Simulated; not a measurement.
# SiO2 (P3_121): Nb_Si, q = −1, part 2 of 2

One charge state (−1) of a substitutional impurity in SiO2 (P3_121), run in a cell of 72 host atoms with 1 Si taken out and 1 Nb put in.

Plane-wave PAW DFT, r2SCAN; relaxation and single points of a defect supercell at fixed charge in a uniform background.

So far: The structure; Relaxation, r2SCAN.

### Step 2. Relaxation, r2SCAN (continued)

Level of this step: plane-wave PAW DFT, r2SCAN; relaxation of all atoms of a defect supercell at fixed charge in a uniform background; PAW set soft_1.

Step by step:

```tsv
step	energy less that of the first step (eV)	largest force component (eV/Å)
1	0.0000	15.9422
2	-9.4334	5.9123
3	-12.6274	1.8680
4	-13.5308	0.6584
5	-13.7703	0.3979
6	-13.7844	0.1795
7	-13.8060	0.1037
8	-13.8101	0.1123
9	-13.8044	0.4799
10	-13.8165	0.1580
11	-13.8070	0.5146
12	-13.8225	0.0380
13	-13.8199	0.0420
14	-13.8236	0.0256
15	-13.8239	0.0140
```

Relaxation steps 9, 11, 13 were tried and not accepted.

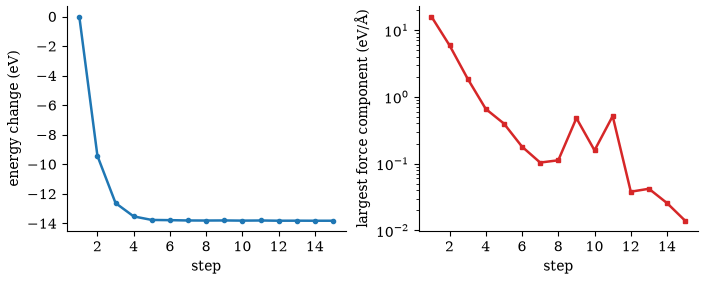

Energy and largest force along the relaxation.

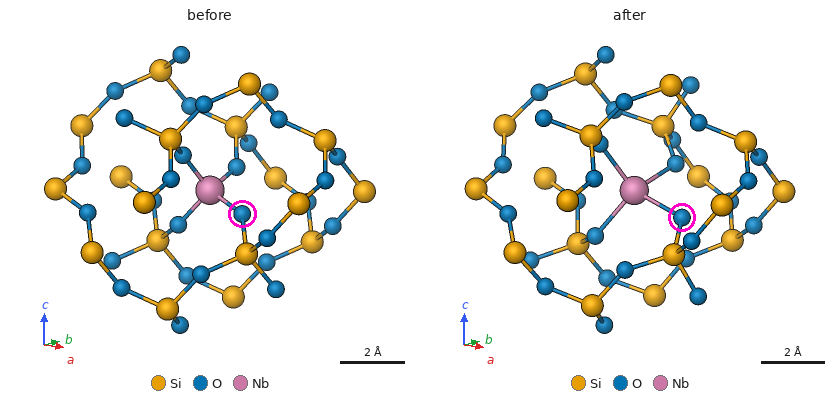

Before and after: the atoms that start within 5 Å of the centre. O9, which moves most, is ringed if it is among them.

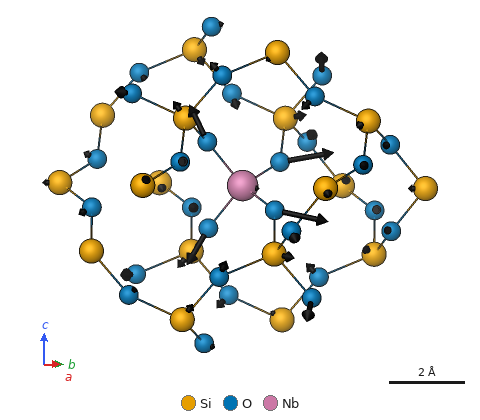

Displacements in the relaxation from the typed sites near the centre, exaggerated, the mean shift taken out; the longest in the cell stands for 0.56 Å.

The atoms that moved most (Å, from the sites as typed, ahead of the random displacement, the mean shift of all atoms taken out):

```tsv
atom	dx	dy	dz	length
O9	0.349	0.429	-0.106	0.563
O14	0.191	0.509	0.103	0.553
O4	0.012	-0.231	-0.357	0.425
O16	-0.205	-0.094	0.351	0.417
O42	0.210	-0.153	-0.218	0.339
O35	-0.231	0.104	0.217	0.333
O44	-0.209	-0.041	-0.011	0.213
O33	0.060	-0.190	0.014	0.200
```

The largest force component ends at 0.0140 eV/Å, within the tolerance of 0.02 eV/Å. The energy fell by 13.82 eV, counted from the randomly displaced start.

Neighbours of Nb10 at the end:

```tsv
atom	distance (Å)
O4	1.980
O16	1.982
O9	2.028
O14	2.029
Si38	3.156
Si30	3.167
Si2	3.168
Si12	3.170
```

### Step 3. Single point on the relaxed structure

The relaxed structure is kept and the sampling changed to a 2×2×2 shifted mesh. This run also reports how far each state near the gap is spread, and the spin density at the nuclei.

The sampling is now a 2×2×2 shifted mesh.

Contents of qm1_M2.point/input.yaml:

```yaml
crystal:
  checkpoint: "../qm1_M2.relax.run"
  host: checkpoint
total_charge: -1
basis:
  ecutwfc: 500
  xc_grid: 2
hamiltonian:
  xc: r2scan
  pseudopotentials: { kind: paw, paw: { folder: soft_1 } }
kpoints:
  mp_grid: { grid: [2, 2, 2], shift: [0.5, 0.5, 0.5] }
magnetization:
  spin_polarized: true
  initial_magnetization: 2
  spin_locking: { lock_magnetization: hard }
scf:
  occupations: { method: fermi_dirac, width: 0.01 }
  max_iter: 80
output:
  forces: true
  eigenvalues: true
  charged_corrections:
    epsilon: [2.49, 2.49, 2.52]
    static_epsilon: [4.64, 4.64, 4.86]
    defect_position: [0.265514, 0.265514, 0.5]
  eigenstates: { localisation: true }
  populations: true
  efg: {}
  band_densities: [{ bands: [v1, v1] }, { bands: [c1, c1] }]
  write_density: true
  write_potential: true
  volumetric_format: npy
  elf: true
checkpoint:
  read: "../qm1_M2.relax.run"
  write: "../qm1_M2.point.run"
  compress: false
  write_wavefunctions: false
  write_every: 100000
```

Run with:

```bash
> dft run input.yaml --threads 4 --pin off --max-ram 15073MiB --backend cpu --events-out ev --progress --plain --runs-dir out
```

Numbers of over 12 decimals in the logs are rounded to 6 here.

What it wrote:

```text
[...]
crystal.checkpoint: the structure is that of <dir>, a `relax` run, at its step 15: its result, under r2scan at a charge of -1 e; 72 atoms read, 1 with a starting moment; crystal.structure_sha256 for this input is
Nb: output.efg is read without spin–orbit coupling, which moves field gradients at and beside such atoms by some per cent and up to a factor of two; PAW files take it under magnetization.noncollinear and magnetization.spin_orbit
[...]
Crystal: 72 atoms, lattice volume = 908.797 Å³
Basis set: ecut = 500 eV, 23025 PW (Γ), exchange–correlation on 144×144×160 points (8 copies of the dense FFT grid, shifted against one another)
Bands: 270, of which v1, the nominal top of the filled ones, is band 197 counted from 1 (196 counted from 0)
Symmetry: 1 space group operations
[...]
k-points: 4 of 8 (time reversal used)
[...]
Stability of the state it starts from, as read at its close in the collinear treatment: not read, because the mixer in use, unlike msr1, does not test its closes by its own steps (another_mixer); its run was given moments
Starting moments: Σ|m| = 2 μB on 1 of 72 sites; this step starts from the density that it was given
[...]
SCF iter   6: F=-46636.470058 eV  HF=-46636.470058 eV  |F-HF|=2.28e-9  |Δ(HF+E_count)|=   2.84e-8  Δρ=1.38e-6 (↑1.32e-6 ↓1.38e-6)  dr2=5.37e-8  dr2_τ=6.81e-10  dr2_m=5.96e-10  M=2.000 μB ∫|m|=2.071 μB  ethr=2.54e-11  ⟨swp⟩=12.6  Hψ=14156  notcnv=0
SCF 1 converged in 6 iterations: F = -46636.470058 eV  dr2 = 5.37e-8
[...]
this state was not tested for a lower state beside it, because the mixer in use, unlike msr1, does not test its closes by its own steps (another_mixer; see scf.mixing.algorithm and scf.lower_state_search)
SCF converged after 6 iterations
Magnetization: 2.0000 μB (198.0000 up, 196.0000 down)
Absolute magnetization: 2.0768 μB (∫|ρ↑−ρ↓|, with the PAW one-centre terms)
[...]
Per-site moments (μB) at R_I (Å): [(2.4883120735833046e-5, 0.664487), (0.00177718, 0.653640), (-2.703312797738744e-6, 0.663745), [... 69 left out ...]
Free energy (F): -46636.470058 eV
[...]
Internal energy: -46636.470058 eV  (E = F + TS)
E sigma→0 (E₀):  -46636.470058 eV
Fermi energy:    8.433398 (↑ 8.467276, ↓ 5.961387) eV
[...]
--- Forces (eV/Å), atoms counted from 1 ---
  atom   1  Si    -0.00230023    -0.00260421     0.00069342
  atom   2  Si     0.00028373    -0.01406033    -0.00338723
  [... 1 atom left out ...]
  atom   4  O      0.00718120    -0.00315931     0.00969740
  [... 3 atoms left out ...]
  atom   8  O      0.01216290     0.00727318     0.00510724
  atom   9  O     -0.01192880    -0.00599655     0.00611945
  atom  10  Nb     0.01132302     0.01269018    -0.00035219
  [... 1 atom left out ...]
  atom  12  Si    -0.01110327     0.00128336    -0.00417292
  [... 1 atom left out ...]
  atom  14  O      0.00455241    -0.00921559    -0.01129763
  [... 1 atom left out ...]
  atom  16  O      0.00343019    -0.00767918    -0.00369614
  [... 13 atoms left out ...]
  atom  30  Si     0.00023369    -0.00244063     0.00735028
  [... 7 atoms left out ...]
  atom  38  Si    -0.00557059    -0.00084638     0.00516137
  [... 34 atoms left out ...]
  max |Σ_I F_I| component: 7.19e-4 eV/Å
--- PAW observables at the nuclei: V_zz in 10²¹ V/m², potentials from the cell's mean, atoms counted from 1 ---
  [... 2 lines on atoms farther from the defect left out ...]
  atom   2  Si V_zz =    -2.482240   η = 0.2064   by run symmetry: allowed
            electrostatic potential = -1354.905686 V   contact ρ = 12845.899478 e/Å³   contact ρ_s (e/Å³): all electrons +0.135098, valence +0.135381
  [... 2 lines on atoms farther from the defect left out ...]
  atom   4  O  V_zz =    +4.328688   η = 0.5172   by run symmetry: allowed
[...]
atom   8  O  V_zz =    +9.381422   η = 0.1630   by run symmetry: allowed
[...]
atom   9  O  V_zz =    +4.540310   η = 0.5841   by run symmetry: allowed
[...]
atom  10  Nb V_zz =   +12.336313   η = 0.0049   by run symmetry: allowed
[...]
atom  12  Si V_zz =    -2.501886   η = 0.2061   by run symmetry: allowed
[...]
atom  14  O  V_zz =    +4.604418   η = 0.5672   by run symmetry: allowed
[...]
atom  16  O  V_zz =    +4.363059   η = 0.5139   by run symmetry: allowed
[...]
atom  30  Si V_zz =    -2.977751   η = 0.3431   by run symmetry: allowed
[...]
atom  38  Si V_zz =    -2.954819   η = 0.3556   by run symmetry: allowed
[...]
F Makov-Payne    = n/a  (the rows are of the electrons' constant alone; dft place-levels tells what screens the charge)
[...]
--- Band table (eV; the first three rows and the last of 8) ---
[...]
[... further k-points left out ...]
--- Löwdin populations: 72 sites ---
  site symbol       q [e]    m [muB]
     0     Si      2.2033     0.0003
     1     Si      2.2548     0.0065
  [... 1 atom left out ...]
     3      O      6.7655     0.0258
  [... 3 atoms left out ...]
     7      O      6.7957     0.0008
     8      O      6.7790     0.0503
     9     Nb     11.7580     1.7808
  [... 1 atom left out ...]
    11     Si      2.2550     0.0064
  [... 1 atom left out ...]
    13      O      6.7795     0.0502
  [... 1 atom left out ...]
    15      O      6.7659     0.0265
  [... 13 atoms left out ...]
    29     Si      2.2611    -0.0000
  [... 7 atoms left out ...]
    37     Si      2.2615    -0.0005
  [... 34 atoms left out ...]
  spilling = 0.013217 (of n_electrons = 394.000000)
--- Band densities, each state counted as filled ---
  window                                       electrons  max residual (eV)  cut levels
  bands: [v1, v1]                    1.000000 + 1.000000             2.3e-4           0
  bands: [c1, c1]                    1.000000 + 1.000000             2.1e-4           0
```

Run time: 1.7 min. Hardware: 4 threads of Intel Xeon 6975P-C (Granite Rapids), shared host; peak memory 6.3 GiB.

Under r2SCAN at a 2×2×2 shifted mesh the largest force component on this structure is 0.01 eV/Å.

From eigenstates.tsv, first k-point; energies on the run's zero. The participation number counts the atoms that a state is spread over, of 72; bands count from 0.

```tsv
spin	band	energy (eV)	occupation	participation	largest share on	share
down	190	2.246	1.00	13.7	O16	0.17
down	191	2.316	1.00	11.4	O9	0.22
down	192	2.361	1.00	8.3	O14	0.26
down	193	2.505	1.00	7.1	O16	0.25
down	194	2.713	1.00	4.5	O9	0.35
down	195	2.789	1.00	5.5	O14	0.31
down	196	9.465	0.00	10.3	Nb10	0.29
down	197	9.828	0.00	11.8	Nb10	0.27
down	198	10.091	0.00	4.0	Nb10	0.48
down	199	10.156	0.00	2.6	Nb10	0.61
down	200	10.237	0.00	2.4	Nb10	0.64
up	192	2.281	1.00	9.7	O14	0.23
up	193	2.447	1.00	7.0	O16	0.26
up	194	2.551	1.00	5.9	O9	0.29
up	195	2.699	1.00	6.2	O14	0.28
up	196	7.212	1.00	2.1	Nb10	0.67
up	197	7.738	1.00	2.1	Nb10	0.68
up	198	9.457	0.00	3.4	Nb10	0.53
up	199	9.520	0.00	2.6	Nb10	0.61
up	200	9.680	0.00	37.6	Nb10	0.12
up	201	10.183	0.00	7.6	Nb10	0.34
up	202	10.369	0.00	52.4	Nb10	0.04
```

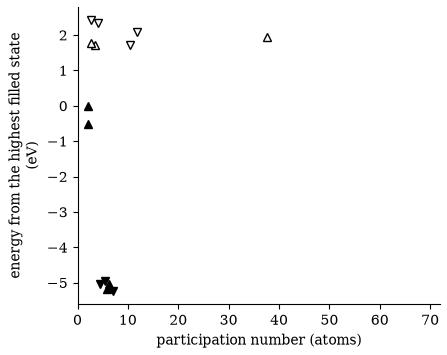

States next to the filling edge at the first k-point: energy against spread. Filled marks are occupied, open marks empty; triangles up and down are the spins.

Under r2SCAN at the first k-point of a 2×2×2 shifted mesh, the highest filled state is spin up, spread over 2 of 72 atoms, and the lowest empty one, 1.72 eV above it, is spin up, spread over 3 of 72 atoms.

Valence electrons by atom (Löwdin), nearest atoms first, with the excess over far atoms of the same element, which can also hold differences between inequivalent host sites (the log counts sites from 0):

```tsv
atom	distance from the centre (Å)	electrons	excess
Nb10	0.05	11.758	-
O16	1.95	6.766	-0.029
O4	1.96	6.765	-0.030
O14	2.06	6.780	-0.016
O9	2.06	6.779	-0.016
Si12	3.14	2.255	0.049
Si2	3.15	2.255	0.049
Si38	3.18	2.262	0.055
```

The largest moments in the atoms' spheres: Nb10 0.84, O9 0.04, O14 0.04, O16 0.02, O4 0.02, O45 0.00 μB.

Contact couplings A = (2/3) μ0 ge μB gN μN ρs / (2S h), for each element's most abundant magnetic isotope:

```tsv
atom	isotope	distance from the centre (Å)	contact spin density (e/Å³)	A (MHz)
Nb10	93Nb	0.05	-0.951	-77.3
Si30	29Si	3.18	0.161	-10.6
Si38	29Si	3.18	0.156	-10.3
Si12	29Si	3.14	0.140	-9.3
Si2	29Si	3.15	0.135	-8.9
O45	17O	3.41	0.109	-4.9
O32	17O	3.40	0.108	-4.8
O14	17O	2.06	0.0463	-2.1
O9	17O	2.06	0.0454	-2.0
Si46	29Si	4.83	0.0163	-1.1
```

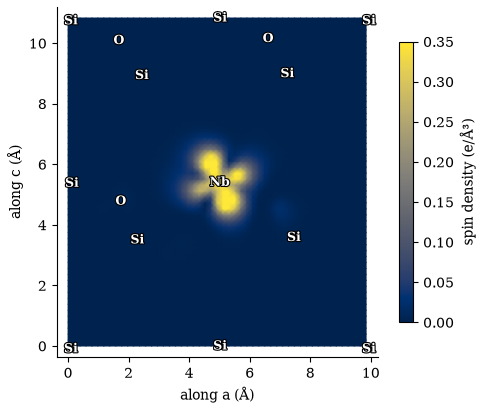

Spin density in the ac plane at fractional y = 0.266, through the centre, with atoms of Si and Nb and O within 0.45 Å of it.

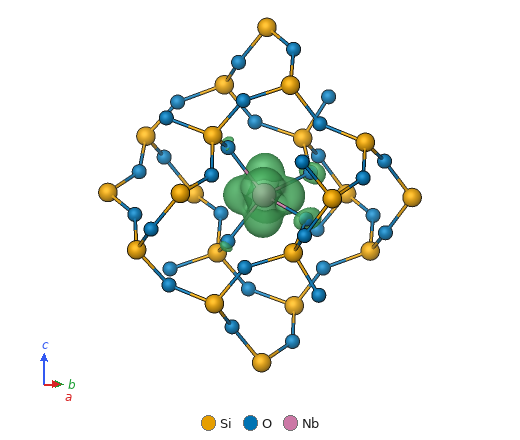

Surface of spin density = 0.067 e/Å³, which holds about 70 % of the integral of its size. Atoms within 5.5 Å of the centre are drawn.

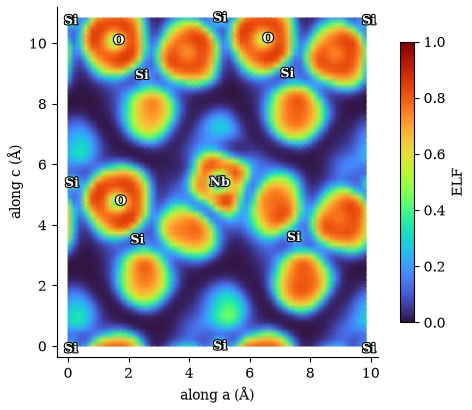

ELF in the ac plane at fractional y = 0.266, through the centre, with atoms of Si and Nb and O within 0.45 Å of it. It is the smooth field of the valence electrons, not physical close to the nuclei.

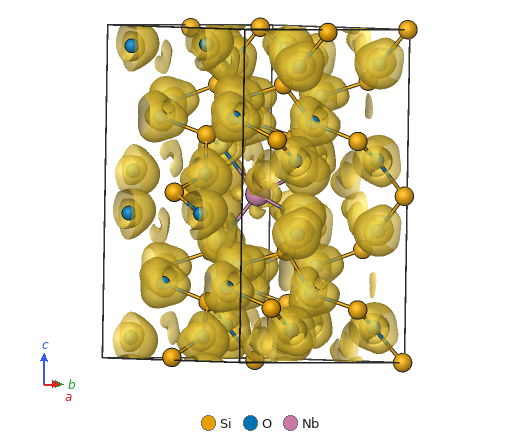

Surface of ELF = 0.79. Bonds to atoms that aren't drawn are left out.

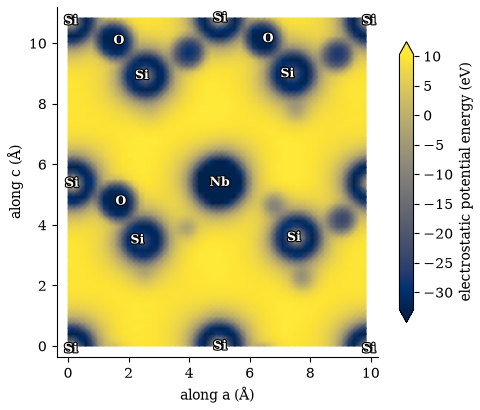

Electrostatic potential energy in the ac plane at fractional y = 0.266, through the centre, with atoms of Si and Nb and O within 0.45 Å of it. With pseudopotentials it is smooth inside the atoms' cores, unlike the true potential.

### Step 4. Summary of results

```yaml
charge: −1
total_moment: 2.00 μB, locked in the input
energy_gained_in_the_first_finished_relaxation_of_this_state_as_set_up: 13.82 eV, from the randomly displaced start
largest_displacement_from_the_ideal_sites: 0.56 Å
neighbours_of_nb10: O 1.98, O 1.98, O 2.03, O 2.03, Si 3.16, Si 3.17, Si 3.17, Si 3.17 Å
move_of_nb10_off_its_site: 0.05 Å
highest_filled_state_at_the_first_k_point: spin up, spread over 2 of 72 atoms
lowest_empty_state_at_the_first_k_point: 1.72 eV above it, spin up, spread over 3 of 72 atoms
largest_contact_hyperfine_coupling: -77 MHz (93Nb, Nb10)
```

In words: At charge −1 the cell relaxes by 13.82 eV from its start (a figure that depends in part on that start) in its first finished relaxation; after the last one (r2SCAN) atoms stand up to 0.56 Å from the ideal sites; at the first k-point the highest filled state is spread over 2 of 72 atoms and the lowest empty one lies 1.72 eV above it. The energy fell by 13.824 eV from the randomly displaced start; against the sites as typed, O9 ends farthest off, by 0.56 Å, once the mean shift is taken out. What this leaves open: r2SCAN makes the gap too small and tends to spread out bound carriers.

[Logs are printed without paths, hosts, clocks, repeated set-up lines and the standing remarks that a program may print on its own settings, such as how far it seeks lower states.]

[Hosts, paths, dates, database ids (printed as entryN), source tags and the programs' standing remarks are cut or masked in the printed files.]

[A defect's name tells the site on which it was built; relaxed atoms can leave that site.]

[For some hosts the program warned that the k-mesh of the response run may be too coarse for force constants and the static dielectric constant; such warnings are not shown here.]
